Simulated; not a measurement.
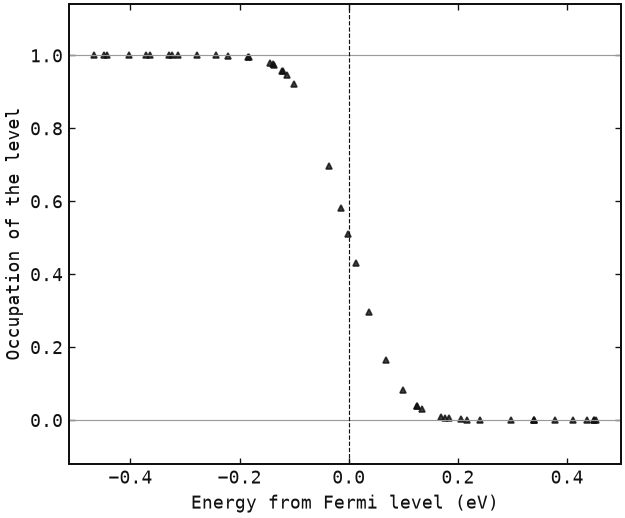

Occupations of the one-electron levels of the k mesh against their energy, from a run on Si (defect cell), 11 atoms in the cell, with the program.

Question: Name the smearing function and its width.

Answer: Gaussian smearing with a width of 0.1 eV. The occupations stay between 0 and 1 and die off fast, as an error function; the slope at the Fermi level is 1/(√π × width).

Run time: the run behind this (11 atoms in its input) took 22 s of wall time on one thread of Arm Neoverse V1. The host was shared with other jobs. The program was a development build.
